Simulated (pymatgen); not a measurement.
# Two forms of CsGeBr₃ told apart by their powder lines

CsGeBr₃ is shown here in two structures: cubic Pm3̄m with a = 5.533 Å, and trigonal R3m with a = 7.939 Å and c = 10.005 Å; both cells were computed by DFT. Both X-ray powder patterns were calculated from the crystal structure from 10° to 45° for Cu Kα₁ radiation (1.5406 Å) (kinematic theory, neutral, spherical atoms, a B factor of 0.4 Å²). Lines under 0.5 % of the strongest are left out.

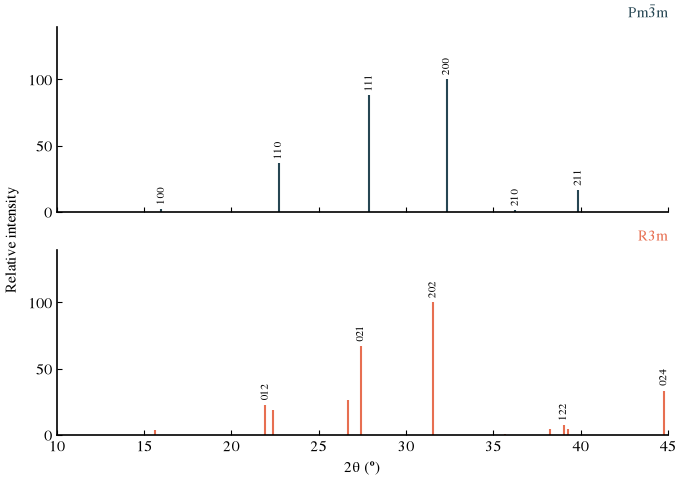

A line at 32.33° (100 %) points to Pm3̄m: R3m has none within 0.6° of it. A line at 31.55° (100 %) points to R3m: Pm3̄m has none within 0.6° of it. The Pm3̄m form takes 33.9 Å³ an atom, the R3m form 36.4 Å³. The simulation doesn't tell which of the two is stable.

Run times and hardware (pymatgen, X-ray powder pattern, CsGeBr3): 2 runs, 1.4 to 1.6 s each, on 1 thread of Arm Neoverse V2, shared host.
